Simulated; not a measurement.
# The crystal structure of Pb₂OF₂

Pb₂OF₂ in the tetragonal space group P4₂/nmc, a = 8.171 Å and c = 5.711 Å. This is the relaxed structure, by PBEsol.

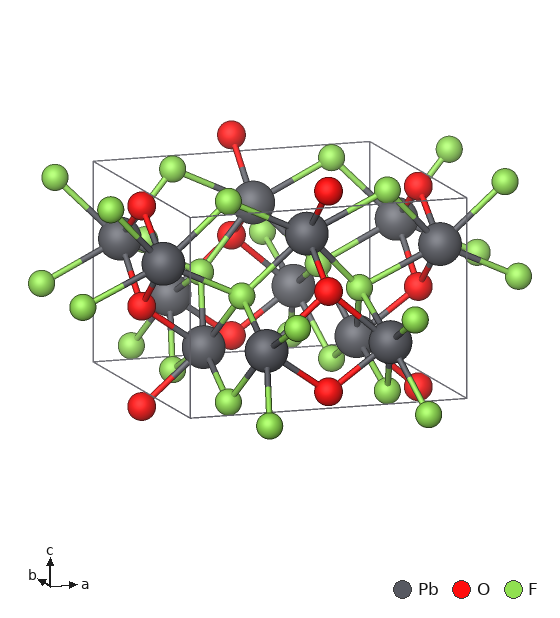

The frame is the conventional cell. Atoms beyond the cell are drawn where they complete the neighbours of those inside.

Around each Pb lie four F and two O, 2.24–2.59 Å away. Each O is bound to four Pb. Each F is bound to four Pb. The bonds link all atoms into one three-dimensional net.

With 4 formula units in a cell of 381.3 Å³ the density is 8.16 g/cm³. Whether Pb₂OF₂ takes this structure at room conditions isn't tested here.

The run (cell relaxation, PBEsol, Pb2OF2, 20 atoms, k-mesh 4×4×5, cutoff 420 eV) took 88 s on 4 threads of Intel Xeon Platinum 8488C (Sapphire Rapids), shared host.
